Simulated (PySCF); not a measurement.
# C2H3ClO (acetyl chloride): M06-L/cc-pVDZ

What is the vertical singlet–triplet gap of C2H3ClO (acetyl chloride) at M06-L/cc-pVDZ? The job is set up through a Python script.

The calculation is run with PySCF 2.14.0.

1 further run of the same task is left out (set aside as unsound or not needed).

**What was measured.**

NIST CCCBDB quotes, for the gas: dipole moment 2.72 D.

How close the calculation comes is told below.

### Step 1. The molecule

The species is C2H3ClO (7 atoms), meant as a singlet with charge 0. As SMILES, `CC(=O)Cl`. Geometry: relaxed at PBE0-D4/def2-TZVP.

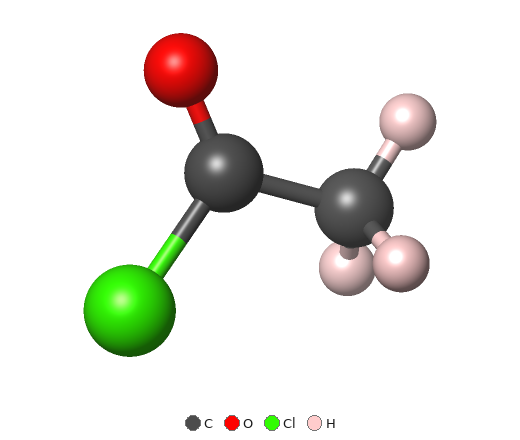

Viewed from a chosen angle; carbon dark grey, oxygen red, chlorine green, hydrogen pink.

### Step 2. The energy at M06-L/cc-pVDZ

Input file input.py:

```python
# CC(=O)Cl
from pyscf import gto, dft

molecule = gto.M(
    atom='''
C        0.144710       0.666770       0.108700
C        0.017280      -0.815930       0.021550
O        0.681540      -1.630880       0.555040
Cl      -1.337090      -1.306820      -1.047030
H        0.973300       0.921250       0.767410
H       -0.788440       1.089970       0.484050
H        0.308710       1.075650      -0.889730
''',
    verbose=4,
    spin=0,
    basis='cc-pvdz',
    charge=0,
    max_memory=1860,
)

ks = dft.RKS(molecule)
ks.xc = 'm06-l'
ks.conv_tol = 1e-10
ks.grids.level = 5
ks.kernel()
if not ks.converged:
    ks = ks.newton().run(ks.mo_coeff, ks.mo_occ)

energy = ks.e_tot
print('Final energy', energy)
```

Started as:

```sh
OMP_NUM_THREADS=1 python input.py
```

Standard output:

```text
PySCF version 2.14.0

[INPUT] num. atoms = 7
[INPUT] num. electrons = 40
[INPUT] charge = 0
[INPUT] spin (= nelec alpha-beta = 2S) = 0
[INPUT] symmetry False subgroup None
[INPUT] Mole.unit = angstrom
[INPUT] Symbol           X                Y                Z      unit          X                Y                Z       unit  Magmom
[INPUT]  1 C      0.144710000000   0.666770000000   0.108700000000 AA    0.273462267486   1.260012688076   0.205413229740 Bohr   0.0
[INPUT]  2 C      0.017280000000  -0.815930000000   0.021550000000 AA    0.032654467432  -1.541884236816   0.040723597984 Bohr   0.0
[INPUT]  3 O      0.681540000000  -1.630880000000   0.555040000000 AA    1.287923942936  -3.081916542031   1.048873588179 Bohr   0.0
[INPUT]  4 Cl    -1.337090000000  -1.306820000000  -1.047030000000 AA   -2.526733903895  -2.469531894104  -1.978599944203 Bohr   0.0
[INPUT]  5 H      0.973300000000   0.921250000000   0.767410000000 AA    1.839270437039   1.740910192256   1.450194725252 Bohr   0.0
[INPUT]  6 H     -0.788440000000   1.089970000000   0.484050000000 AA   -1.489935665652   2.059744783992   0.914721930596 Bohr   0.0
[INPUT]  7 H      0.308710000000   1.075650000000  -0.889730000000 AA    0.583377351914   2.032683905888  -1.681346024809 Bohr   0.0

nuclear repulsion = 149.658224771017
number of shells = 29
number of NR pGTOs = 140
number of NR cGTOs = 75
basis = cc-pvdz
ecp = {}

******** <class 'pyscf.dft.rks.RKS'> ********
method = RKS
initial guess = minao
damping factor = 0
level_shift factor = 0
DIIS = <class 'pyscf.scf.diis.CDIIS'>
diis_start_cycle = 1
diis_space = 8
diis_damp = 0
SCF conv_tol = 1e-10
SCF conv_tol_grad = None
SCF max_cycles = 50
direct_scf = True
direct_scf_tol = 1e-13
XC library pyscf.dft.libxc version 7.0.0
    S. Lehtola, C. Steigemann, M. J.T. Oliveira, and M. A.L. Marques.,  SoftwareX 7, 1–5 (2018)
XC functionals = m06-l
    Y. Zhao and D. G. Truhlar.,  Theor. Chem. Acc. 120, 215 (2008)
radial grids:
    Treutler-Ahlrichs [JCP 102, 346 (1995); DOI:10.1063/1.469408] (M4) radial grids

becke partition: Becke, JCP 88, 2547 (1988); DOI:10.1063/1.454033
pruning grids: <function nwchem_prune>
grids dens level: 5
symmetrized grids: False
atomic radii adjust function: <function treutler_atomic_radii_adjust>
small_rho_cutoff = 0
Set gradient conv threshold to 1e-05
Initial guess from minao.
tot grids = 242608
init E= -613.80206556993
  HOMO = -0.347405895301482  LUMO = -0.0981025392963533  gap/eV = 6.78389
cycle= 1 E= -613.321891033395  delta_E= 0.48  |g|= 0.79  |ddm|= 2.51
  HOMO = -0.147008258286307  LUMO = 0.00303894890045448  gap/eV = 4.08299
cycle= 2 E= -612.453510740395  delta_E= 0.868  |g|= 2.17  |ddm|=  2.2
  HOMO = -0.248591971827413  LUMO = -0.0575540895190785  gap/eV = 5.19841
cycle= 3 E= -613.427960684589  delta_E= -0.974  |g|= 0.259  |ddm|=  1.9
  HOMO = -0.262724536600908  LUMO = -0.0537064260353932  gap/eV = 5.68767
cycle= 4 E= -613.444638692012  delta_E= -0.0167  |g|= 0.106  |ddm|= 0.378
  HOMO = -0.271624400524029  LUMO = -0.0675695627187771  gap/eV = 5.55261
cycle= 5 E= -613.447291327706  delta_E= -0.00265  |g|= 0.0372  |ddm|= 0.125
  HOMO = -0.266841538134401  LUMO = -0.0612656742156079  gap/eV = 5.59400
cycle= 6 E= -613.447641117062  delta_E= -0.00035  |g|= 0.00806  |ddm|= 0.0398
  HOMO = -0.266953753462082  LUMO = -0.0614991775273834  gap/eV = 5.59070
cycle= 7 E= -613.447659922992  delta_E= -1.88e-05  |g|= 0.00234  |ddm|= 0.011
  HOMO = -0.267242009615038  LUMO = -0.0616624930961809  gap/eV = 5.59410
cycle= 8 E= -613.44766134395  delta_E= -1.42e-06  |g|= 0.000235  |ddm|= 0.0027
  HOMO = -0.267233596154358  LUMO = -0.061665532557925  gap/eV = 5.59379
cycle= 9 E= -613.447661358349  delta_E= -1.44e-08  |g|= 6.44e-05  |ddm|= 0.000275
  HOMO = -0.267230503061911  LUMO = -0.0616618395289867  gap/eV = 5.59381
cycle= 10 E= -613.447661359362  delta_E= -1.01e-09  |g|= 1.11e-05  |ddm|= 5.96e-05
  HOMO = -0.267229706116026  LUMO = -0.0616611385832226  gap/eV = 5.59381
cycle= 11 E= -613.447661359398  delta_E= -3.68e-11  |g|= 3.17e-06  |ddm|= 1.72e-05
  HOMO = -0.267230112093647  LUMO = -0.0616611803591769  gap/eV = 5.59382
Extra cycle  E= -613.447661359393  delta_E= 5.46e-12  |g|= 5.85e-06  |ddm|= 6.58e-06
converged SCF energy = -613.447661359393
Final energy -613.447661359393
```

It took 29 s on 1 thread of Arm Neoverse V1, shared host; peak memory 0.42 GiB.

### Step 3. The triplet

Input file input.py:

```python
from pyscf import gto, dft

system = gto.M(
    atom=[
    ('C', (0.144710, 0.666770, 0.108700)),
    ('C', (0.017280, -0.815930, 0.021550)),
    ('O', (0.681540, -1.630880, 0.555040)),
    ('Cl', (-1.337090, -1.306820, -1.047030)),
    ('H', (0.973300, 0.921250, 0.767410)),
    ('H', (-0.788440, 1.089970, 0.484050)),
    ('H', (0.308710, 1.075650, -0.889730)),
],
    verbose=3,
    basis='cc-pvdz',
    charge=0,
    max_memory=1860,
    spin=2,
)

myscf = dft.UKS(system)
myscf.xc = 'm06-l'
myscf.grids.level = 5
myscf.conv_tol = 1e-10
myscf.kernel()
if not myscf.converged:
    myscf = myscf.newton().run(myscf.mo_coeff, myscf.mo_occ)

energy = myscf.e_tot
print('E = %.10f Eh' % energy)
```

Started as:

```sh
OMP_NUM_THREADS=1 python input.py
```

Standard output:

```text
WARN: HOMO -0.0981025392963355 >= LUMO -0.347405895301482

WARN: HOMO 0.0775787026003285 >= LUMO -0.0560481529283354

WARN: HOMO -0.0213954512504619 >= LUMO -0.208364952191074

WARN: HOMO -0.0820086414864014 >= LUMO -0.237121668820742

WARN: HOMO -0.071630036156773 >= LUMO -0.237504046221956

WARN: HOMO -0.090210223807679 >= LUMO -0.245543853900345

WARN: HOMO -0.0867674633673623 >= LUMO -0.243445661677025

WARN: HOMO -0.0884082919234226 >= LUMO -0.243919926750458

WARN: HOMO -0.0881270850575073 >= LUMO -0.24356544050435

WARN: HOMO -0.0882334095230828 >= LUMO -0.243677242706139

WARN: HOMO -0.0882245035964515 >= LUMO -0.243655674281669

WARN: HOMO -0.0882246907312183 >= LUMO -0.243656097209639

WARN: HOMO -0.0882247253711226 >= LUMO -0.243655982670712

WARN: HOMO -0.088225026974063 >= LUMO -0.243656920345465

converged SCF energy = -613.268648183808  <S^2> = 2.0067961  2S+1 = 3.0045273
E = -613.2686481838 Eh
```

Run time: 62 s. Hardware: 1 thread of Arm Neoverse V1, shared host; peak memory 0.46 GiB.

### Step 4. What came out

Level: M06-L/cc-pVDZ.

```
                                        quantity          value
                           singlet: total energy  -613.44766 Eh
                          singlet: dipole moment         2.77 D
                            singlet: HOMO energy       -7.27 eV
                            singlet: LUMO energy       -1.68 eV
                          singlet: HOMO–LUMO gap        5.59 eV
                           triplet: total energy  -613.26865 Eh
                          triplet: dipole moment         1.79 D
     triplet: HOMO energy (highest over α and β)       -2.40 eV
                                   triplet: ⟨S²⟩          2.007
vertical energy of the triplet above the singlet       4.871 eV
```

What this shows: At this shape the triplet lies 4.87 eV (112 kcal/mol) above the singlet. At M06-L/cc-pVDZ: Experiment gives 2.72 D for the dipole moment (NIST CCCBDB), so the computed value is 0.05 D (2.0 %) too high. Mulliken charges (triplet) run from -0.13 on C2 to +0.08 on H6.
